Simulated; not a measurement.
# Se_O in SnO2 (P4_2/mnm): charge-transition levels and formation energies

Wanted: the transition levels of a substitutional impurity in SnO2 (P4_2/mnm), from a cell of 72 host atoms with 1 O taken out and 1 Se put in.

Method: place-levels on r2SCAN runs: charge-transition levels and formation energies with image-charge correction and potential alignment at the atomic sites; PAW set soft_1.

**Measured values to reproduce.**

For SnO2, rutile (bulk crystal), “Study on the Photocatalytic Properties of Flower-Shaped SnO2” (2022, pmc:9565917) quotes earlier work: band gap (experimental gap quoted from earlier work) 3.6 eV [literature value quoted in passing in the paper's theory part; sample, method and …].

### 1. The structure

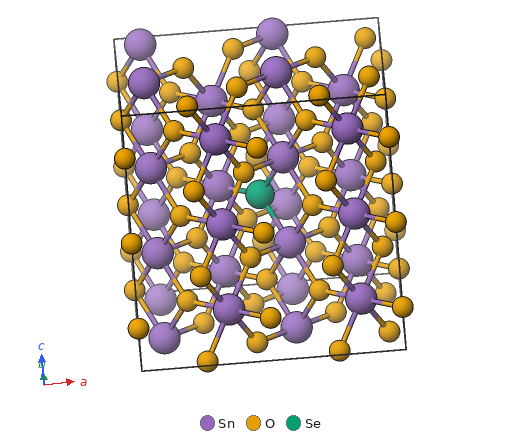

The starting structure, seen slightly off an axis (tin purple, oxygen orange, selenium teal). Bonds to atoms that aren't drawn are left out. Some periodic images of atoms are drawn too.

The cell holds 72 atoms: 24 Sn, 47 O and 1 Se. Cell: a = 9.516 Å, b = 9.516 Å, c = 9.602 Å, α = 90.0°, β = 90.0°, γ = 90.0°. It derives from SnO2 (space group P4_2/mnm). Nearest the centre at fractional (0.403, 0.597, 0.500): Se28 at 0.00 Å, Sn25 at 2.06 Å, Sn62 at 2.07 Å, Sn68 at 2.07 Å, O45 at 2.61 Å, O65 at 2.92 Å, O71 at 2.92 Å, O30 at 2.92 Å.

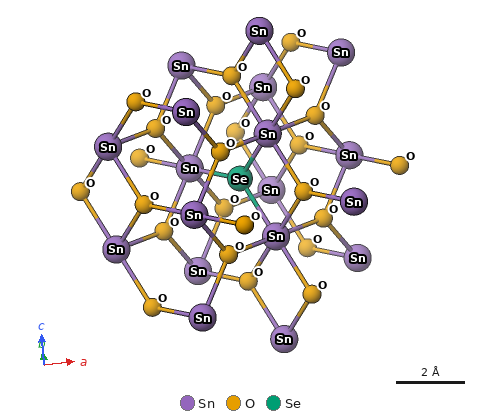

The atoms within 5 Å of the centre.

Known beforehand: the electronic dielectric constant, (4.60, 4.60, 4.91), and the static one, (13.48, 13.48, 10.42), from a response run on this crystal (DFPT, PBEsol) at that run's own cell.

The cell's shortest repeat is 9.5 Å.

### 2. What was run first

A transition level is the Fermi level at which two charge states cost the same, so each charge needs its own total energy, at its own relaxed structure.

Each atom starts 0.05 Å or so off its site in a random direction: a symmetric start keeps its symmetry, and would miss off-centre moves and Jahn–Teller distortions. Forces are taken at one point at (¼, ¼, ¼). The cell holds 1 electron more than the neutral one, with a uniform background that keeps it neutral on the whole. The electron count is odd, so at least one spin is unpaired; this run locks the moment at 1 μB.

The sampling was tested on the host first: at the k-points planned (1x1x1 shifted 0.25 0.25 0.25) its energy lies 0.000 eV an atom from the dense-mesh value, under the bound of 0.02 eV set for this test; that bounds the host's error, not the defect's.

One state's input; the others differ in charge, spin, start and seed, and in occupations where the table says so.

Input file qm1_M1.relax/input.yaml:

```yaml
crystal:
  lattice:
    - [9.51550307, 0.0, 0.0]
    - [0.0, 9.51550307, 0.0]
    - [0.0, 0.0, 9.60204439]
  atoms:
    - { symbol: Sn, position: [0.25, 0.25, 0.16666667] }
    - { symbol: Sn, position: [0.0, 0.0, 0.0] }
[... 4 atom lines left out ...]
    - { symbol: Sn, position: [0.25, 0.25, 0.5] }
[... 1 atom line left out ...]
    - { symbol: O, position: [0.09702862, 0.40297138, 0.5] }
[... 2 atom lines left out ...]
    - { symbol: O, position: [0.34702862, 0.34702862, 0.33333333] }
[... 5 atom lines left out ...]
    - { symbol: O, position: [0.34702862, 0.34702862, 0.66666667] }
    - { symbol: Sn, position: [0.25, 0.75, 0.16666667] }
[... 2 atom lines left out ...]
    - { symbol: O, position: [0.40297138, 0.59702862, 0.16666667] }
[... 2 atom lines left out ...]
    - { symbol: Sn, position: [0.25, 0.75, 0.5] }
[... 2 atom lines left out ...]
    - { symbol: Se, position: [0.40297138, 0.59702862, 0.5] }
    - { symbol: O, position: [0.15297138, 0.65297138, 0.33333333] }
    - { symbol: O, position: [0.34702862, 0.84702862, 0.33333333] }
[... 3 atom lines left out ...]
    - { symbol: O, position: [0.40297138, 0.59702862, 0.83333333] }
    - { symbol: O, position: [0.15297138, 0.65297138, 0.66666667] }
    - { symbol: O, position: [0.34702862, 0.84702862, 0.66666667] }
[... 8 atom lines left out ...]
    - { symbol: O, position: [0.59702862, 0.40297138, 0.5] }
[... 15 atom lines left out ...]
    - { symbol: Sn, position: [0.75, 0.75, 0.5] }
    - { symbol: Sn, position: [0.5, 0.5, 0.33333333] }
    - { symbol: O, position: [0.59702862, 0.90297138, 0.5] }
[... 1 atom line left out ...]
    - { symbol: O, position: [0.65297138, 0.65297138, 0.33333333] }
[... 2 atom lines left out ...]
    - { symbol: Sn, position: [0.5, 0.5, 0.66666667] }
[... 2 atom lines left out ...]
    - { symbol: O, position: [0.65297138, 0.65297138, 0.66666667] }
    - { symbol: O, position: [0.84702862, 0.84702862, 0.66666667] }
  host:
    repeats: [2, 2, 3]
    atoms:
      - { symbol: Sn, position: [0.5, 0.5, 0.5] }
      - { symbol: Sn, position: [0.0, 0.0, 0.0] }
      - { symbol: O, position: [0.19405723, 0.80594277, 0.5] }
      - { symbol: O, position: [0.80594277, 0.19405723, 0.5] }
      - { symbol: O, position: [0.30594277, 0.30594277, 0.0] }
      - { symbol: O, position: [0.69405723, 0.69405723, 0.0] }
total_charge: -1
basis:
  ecutwfc: 500
  xc_grid: 2
hamiltonian:
  xc: r2scan
  pseudopotentials: { kind: paw, paw: { folder: soft_1 } }
kpoints:
  mp_grid: { grid: [1, 1, 1], shift: [0.25, 0.25, 0.25] }
magnetization:
  spin_polarized: true
  initial_magnetization: 1
  spin_locking: { lock_magnetization: hard }
scf:
  occupations: { method: fixed }
  max_iter: 100
output:
  forces: true
  charged_corrections:
    epsilon: [4.6, 4.6, 4.91]
    static_epsilon: [13.48, 13.48, 10.42]
    defect_position: [0.402971, 0.597029, 0.5]
relax:
  f_tol: 0.02
  max_steps: 80
  random_displacement: { amplitude: 0.05, seed: 2843 }
checkpoint:
  write: "../qm1_M1.relax.run"
  compress: false
  write_wavefunctions: true
  write_every: 100000
```

On the command line:

```sh
$ dft run input.yaml --threads 4 --pin off --max-ram 15073MiB --backend cpu --events-out ev --progress --plain --runs-dir out
```

The relaxed structure is kept and the sampling changed to a 2×2×2 shifted mesh.

The run of this state that the levels use, under r2SCAN:

Input file qm1_M1.point/input.yaml:

```yaml
crystal:
  checkpoint: "../qm1_M1.relax.run"
  host: checkpoint
total_charge: -1
basis:
  ecutwfc: 500
  xc_grid: 2
hamiltonian:
  xc: r2scan
  pseudopotentials: { kind: paw, paw: { folder: soft_1 } }
kpoints:
  mp_grid: { grid: [2, 2, 2], shift: [0.5, 0.5, 0.5] }
magnetization:
  spin_polarized: true
  initial_magnetization: 1
  spin_locking: { lock_magnetization: hard }
scf:
  occupations: { method: fermi_dirac, width: 0.01 }
  max_iter: 100
output:
  forces: true
  eigenvalues: true
  charged_corrections:
    epsilon: [4.6, 4.6, 4.91]
    static_epsilon: [13.48, 13.48, 10.42]
    defect_position: [0.402971, 0.597029, 0.5]
  eigenstates: { localisation: true }
  populations: true
  efg: {}
  band_densities: [{ bands: [v1, v1] }, { bands: [c1, c1] }]
  write_density: true
  write_potential: true
  volumetric_format: npy
  elf: true
checkpoint:
  read: "../qm1_M1.relax.run"
  write: "../qm1_M1.point.run"
  compress: false
  write_wavefunctions: false
  write_every: 100000
```

Relaxations under r2SCAN at one point at (¼, ¼, ¼); times on 4 threads of Intel Xeon 6975P-C (Granite Rapids), shared host:

```csv
charge,moment (μB),occupations,outcome,steps,largest displacement against the far atoms (Å),time
−1,1,fixed,converged,8,0.59,6.8 min
0,0,fixed,converged,9,0.60,3.3 min
+1,1,fixed,converged,11,0.47,8.8 min
```

Single points under r2SCAN at a 2×2×2 shifted mesh; times on 4 threads of Intel Xeon 6975P-C (Granite Rapids), shared host:

```csv
charge,moment (μB),occupations,outcome,time
−1,1,fermi-dirac,converged,5.2 min
0,0,fermi-dirac,converged,2 min
+1,1,fermi-dirac,converged,5.4 min
```

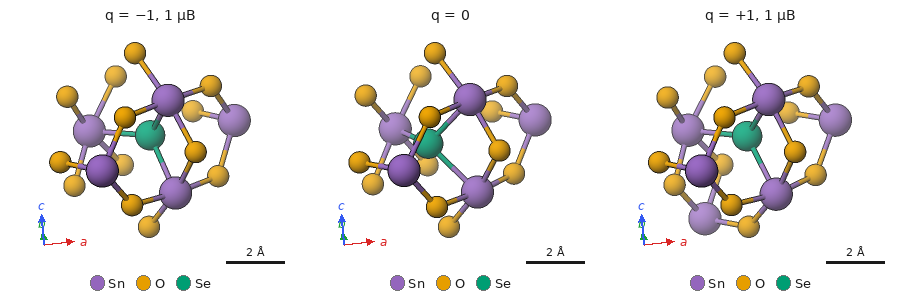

The structures near the centre after relaxation with r2SCAN, by charge.

Distances (Å) from Se28 to the nearest atoms after relaxation with r2SCAN:

```csv
charge,moment (μB),1.,2.,3.,4.,5.,6.
−1,1,Sn 2.38,Sn 2.43,Sn 2.43,O 2.80,O 2.81,O 2.81
0,0,Sn 2.38,Sn 2.42,Sn 2.42,O 2.79,O 2.80,O 2.81
+1,1,Sn 2.40,Sn 2.46,Sn 2.46,O 2.79,O 2.80,O 2.82
```

### 3. Levels against the band edges, r2SCAN

A charged cell interacts with its images and the background, and its potential has another zero than the host's. place-levels removes the first by a point-charge model, screened by the static dielectric constant since the ions have relaxed around the charge, and the second by comparing potentials at atoms far from the defect.

The host is a run of the defect-free crystal in the same cutoffs, grids and k-points, so that basis and sampling errors cancel in part in the differences. The host is run in a cell of 6 atoms on a matching mesh. Its band edges are searched through the zone by a band path, so the gap is smaller than, or equal to, that on the mesh. Chemical potentials are energies per atom of O (O2 molecule) and Se (trigonal (grey) selenium), run with the same functional and cutoff.

Input file levels.point.yaml:

```yaml
host:
  run: host.point.run
states: [qm1_M1.point.run, q0.point.run, qp1_M1.point.run]
geometry_from:
  qm1_M1.point.run: qm1_M1.relax.run
  q0.point.run: q0.relax.run
  qp1_M1.point.run: qp1_M1.relax.run
  host.point.run: host.relax.run
chemical_potentials:
  O:
    energy: -565.989614
    dataset: <sha256 of the dataset>
  Se:
    energy: -5478.140172
    dataset: "<sha256 of the dataset>"
epsilon: [4.6, 4.6, 4.91]
static_epsilon: [13.48, 13.48, 10.42]
vertical:
  - { from: qm1_M1.point.run, to: qm1_M1.point_neutral.run }
  - { from: qp1_M1.point.run, to: qp1_M1.point_neutral.run }
```

On the command line:

```sh
$ dft place-levels levels.point.yaml -- --threads 4 --pin off --max-ram 15073MiB
```

Numbers of over 12 decimals in the logs are rounded to 6 here.

Output:

```text
[... repeated set-up lines and file paths are left out, and long positions are rounded to six places ...]
(+1/0) 0.582 eV above the valence edge, 1.213 eV under the conduction edge
(0/-1) 1.811 eV above the valence edge (+3.011 eV without the band-filling correction), in the conduction band
formation energy of charge +1: +5.213 eV with the Fermi level at the valence edge
formation energy of charge 0: +5.795 eV with the Fermi level at the valence edge
formation energy of charge -1: +7.606 eV with the Fermi level at the valence edge
vertical -1 to 0: no energy, since no alignment is typed
  the change from vertical[0].from (qm1_M1.point.run) to vertical[0].to (qm1_M1.point_neutral.run): by its potential at epsilon [4.6, 4.6, 4.91] it stands at 0.718 0.954 0.499, with an rms radius of about 7.1 Å (4.5 3.9 3.9 Å across the planes of the cell's [...]
vertical +1 to 0: no energy, since no alignment is typed
  the change from vertical[1].from (qp1_M1.point.run) to vertical[1].to (qp1_M1.point_neutral.run): by its potential at epsilon [4.6, 4.6, 4.91] it stands at 0.440 0.639 0.500, with an rms radius of about 1.5 Å (1.1 0.9 0.6 Å across the planes of the cell's [...]
  edges by r2scan, gap 1.795 eV; the host is sampled to repeats of 26.91 Å
  the defect's cells are sampled to repeats of 26.91 Å, like sampling
  charge +1: -177146.6885 eV with its correction of +0.436 eV, at epsilon [13.48, 13.48, 10.42], aligned at sites: +0.2642 eV, mean over 39 atomic sites at or beyond 4.76 Å from the defect at [0.4030, 0.5970, 0.5000], with +0.000000 for the charge's moments [...]
  charge 0: +0.000 eV for its dipole among its images, +0.000 omitted
  charge -1: -177125.2286 eV with its correction of -0.203 eV, at epsilon [13.48, 13.48, 10.42], aligned at sites: +0.3750 eV, mean over 39 atomic sites at or beyond 4.76 Å from the defect at [0.4030, 0.5970, 0.5000], with +0.000000 for the charge's moments [...]
  of states[2] (qp1_M1.point.run): its displacements don't fall off away from the defect: farther atoms stand 0.065 Å off the host's places. [...]
  of states[1] (q0.point.run): its displacements don't fall off away from the defect: farther atoms stand 0.051 Å off the host's places. [...]
  of states[0] (qm1_M1.point.run): it parts from the run at its places by a charge that spreads by about 4.5 Å along one vector (1.6 Å or more is wide), by its potential at epsilon [4.6, 4.6, 4.91], taken for that of held ions (one typed too small widens it), [...]
  of vertical[0].from (qm1_M1.point.run): its displacements don't fall off away from the defect: farther atoms stand 0.053 Å off the host's places. [...]
  of vertical[0].to (qm1_M1.point_neutral.run): its displacements don't fall off away from the defect: farther atoms stand 0.053 Å off the host's places. [...]
  of vertical[1].from (qp1_M1.point.run): its displacements don't fall off away from the defect: farther atoms stand 0.065 Å off the host's places. [...]
  of vertical[1].to (qp1_M1.point_neutral.run): its displacements don't fall off away from the defect: farther atoms stand 0.065 Å off the host's places. [...]
```

Elapsed: 0.34 s, on 4 threads of Intel Xeon 6975P-C (Granite Rapids), shared host.

Levels between the charges placed, in eV above the valence top:

```csv
,gap (eV),(+1/0),(0/−1)
r2SCAN,1.80,0.58,1.81
```

Corrections by state:

```csv
charge,moment (μB),image terms and alignment (eV),band filling (eV),ε used,"over the lowest of its charge, as the program ranks them, band filling apart (eV)"
+1,1.0,0.436,-,"principal values (10.42, 13.48, 13.48)",0.000
0,0.0,0.000,-,-,0.000
−1,1.0,-0.203,-1.200,"principal values (10.42, 13.48, 13.48)",0.000
```

The charged structures listed were also run neutral, and place-levels reads from each pair, by the potential or the spins, how wide the charge is by which they differ; that can be the carrier of either run.

```csv
charge,rms radius (Å),spread where it is widest against the cell (Å),wide from (Å),reading
+1,1.5,1.10,1.65,narrow
−1,7.1,4.52,1.65,wide
```

The neutral runs of these pairs need not share the spin of the lowest neutral state, and very wide values only mean spread over the cell.

From the program's caveats on the states, each cut to its opening words:

- charge +1 (1 μB): its displacements don't fall off away from the defect: farther atoms stand 0.065 Å off the host's places
- charge +1 (1 μB), −1 (1 μB): flagged: stability check not made
- charge 0: its displacements don't fall off away from the defect: farther atoms stand 0.051 Å off the host's places
- charge −1 (1 μB): it parts from the run at its places by a charge that spreads by about 4.5 Å along one vector (1.6 Å or more is wide), by its potential at epsilon [4.6, 4.6, [...]
- charge −1 (1 μB): a band-filling correction moves a carrier to the host's band edge, which changes its energy by -1.200 eV
- charge −1 (1 μB): its displacements don't fall off away from the defect: farther atoms stand 0.053 Å off the host's places

The host's formation energy from the elements is -1.867 eV per atom; it sets how far the chemical potentials can move.

Limit set by the element alone; other compounds of these elements are not counted. Chemical potentials from the elements' reference states: O 0.00 eV, Sn -5.60 eV, Se 0.00 eV. Formation energies (O-rich), with the Fermi level at the valence top and at the conduction bottom (gap 1.80 eV):

```csv
charge,at valence top (eV),at conduction bottom (eV),correction included (eV)
+1,5.21,7.01,0.44
0,5.79,5.79,0.00
−1,7.61,5.81,-1.40
```

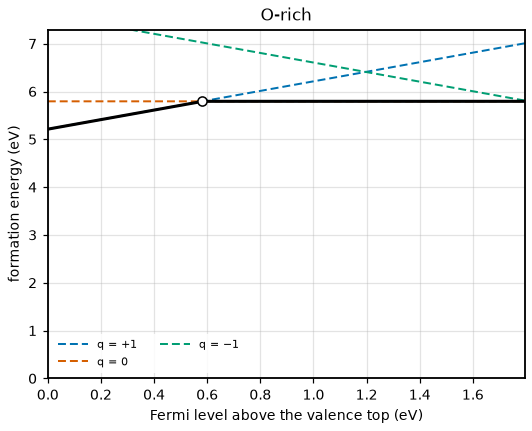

Formation energy against Fermi level; the thick line follows the lowest charge state and circles mark the transition levels.

Limit set by the element alone; other compounds of these elements are not counted. Chemical potentials from the elements' reference states: Sn 0.00 eV, O -2.80 eV, Se 0.00 eV. Formation energies (Sn-rich), with the Fermi level at the valence top and at the conduction bottom (gap 1.80 eV):

```csv
charge,at valence top (eV),at conduction bottom (eV),correction included (eV)
+1,2.41,4.21,0.44
0,2.99,2.99,0.00
−1,4.81,3.01,-1.40
```

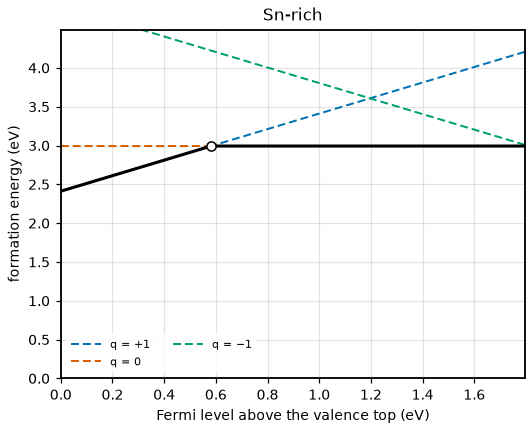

Formation energy against Fermi level; the thick line follows the lowest charge state and circles mark the transition levels.

### 4. Effect of the sampling

The relaxations' own energies give the levels at their sampling, for comparison.

Input file levels.relax_mesh.yaml:

```yaml
host:
  run: host.relax.run
states: [qm1_M1.relax.run, q0.relax.run, qp1_M1.relax.run]
chemical_potentials:
  O:
    energy: -565.989614
    dataset: <sha256 of the dataset>
  Se:
    energy: -5478.140172
    dataset: "<sha256 of the dataset>"
```

On the command line:

```sh
$ dft place-levels levels.relax_mesh.yaml -- --threads 4 --pin off --max-ram 15073MiB
```

Output:

```text
(+1/0) 0.577 eV above the valence edge, 1.218 eV under the conduction edge
[...]
formation energy of charge +1: +5.218 eV with the Fermi level at the valence edge
formation energy of charge 0: +5.795 eV with the Fermi level at the valence edge
formation energy of charge -1: +7.607 eV with the Fermi level at the valence edge
  edges by r2scan, gap 1.795 eV; the host is sampled to repeats of 13.46 Å
[... the lines on each state left out ...]
```

Run time: 0.14 s. Hardware: 4 threads.

Levels between neighbouring charges, in eV above the valence top:

```csv
,gap (eV),(+1/0),(0/−1)
"one point at (¼, ¼, ¼)",1.80,0.58,1.81
a 2×2×2 shifted mesh,1.80,0.58,1.81
```

Going from one point at (¼, ¼, ¼) to a 2×2×2 shifted mesh moves the levels that carry no band-filling term by up to 0.01 eV and formation energies against the elements by up to 0.01 eV; band-filling terms, which differ between samplings, are in these energies.

### 5. Results

| Item | Value |
| --- | --- |
| gap of the host | 1.80 eV (r2SCAN) |
| level (plus 1/0) | 0.58 eV above the valence top |
| level (0/minus 1) | 1.81 eV above the valence top, past the conduction bottom (3.01 eV above the valence top without the band-filling term) |
| lowest of the charges placed, just above the valence top (0.02 eV) | +1 |
| lowest of the charges placed, just below the conduction bottom (0.02 eV) | 0 |
| lowest formation energy at mid-gap of the charges run, O-rich | 5.79 eV |
| lowest formation energy at mid-gap of the charges run, Sn-rich | 2.99 eV |

Of the charges placed (−1, 0 and +1), the lowest changes at 0.58 eV (+1/0) above the valence top, in a gap of 1.80 eV. Charges above +1 were not placed, so these runs say nothing of levels that involve them. States placed: +1 at 1 μB; 0 at 0 μB; −1 at 1 μB. Other spin states or structures, where not listed, weren't placed. The program finds carriers beyond a band edge of the host and adds a band-filling term at charge −1 (-1.20 eV); steps to such a charge show no bound level, and a defect level inside a band would be read the same way. Se is taken at its element; compounds, which aren't counted here, bound the chemical potentials and would shift these formation energies. Going from one point at (¼, ¼, ¼) to a 2×2×2 shifted mesh moves the levels that carry no band-filling term by up to 0.01 eV and formation energies against the elements by up to 0.01 eV; band-filling terms, which differ between samplings, are in these energies. Keep in mind: r2SCAN makes the gap too small and tends to spread out bound carriers; where a gas molecule sets a chemical potential or the host's formation energy, its binding is uncorrected; spin–orbit coupling, which can matter with heavy atoms, is left out.

Computed beside measured:

| quantity | measured | r2SCAN |
| --- | --- | --- |
| band gap (least gap of the host) (eV) | 3.6 | 1.80 (-1.80 eV) |

Measured values from pmc:9565917 (2022).

How well it matches: The band gap is off by -1.80 eV. Local and semilocal functionals usually give gaps below the measured ones. Spin-orbit coupling, left out here, can change the gap with such heavy elements. Zero-point and thermal motion shift the measured gap.

[Logs are printed without paths, hosts, clocks, repeated set-up lines and the standing remarks that a program may print on its own settings, such as how far it seeks lower states.]

[Hosts, paths, dates, database ids (printed as entryN), source tags and the programs' standing remarks are cut or masked in the printed files.]

[Where a table of states has a column of steps, it counts the stored structures, which are thinned; the runs took as many ionic steps or more.]

[A defect's name tells the site on which it was built; relaxed atoms can leave that site.]

[For some hosts the program warned that the k-mesh of the response run may be too coarse for force constants and the static dielectric constant; such warnings are not shown here.]
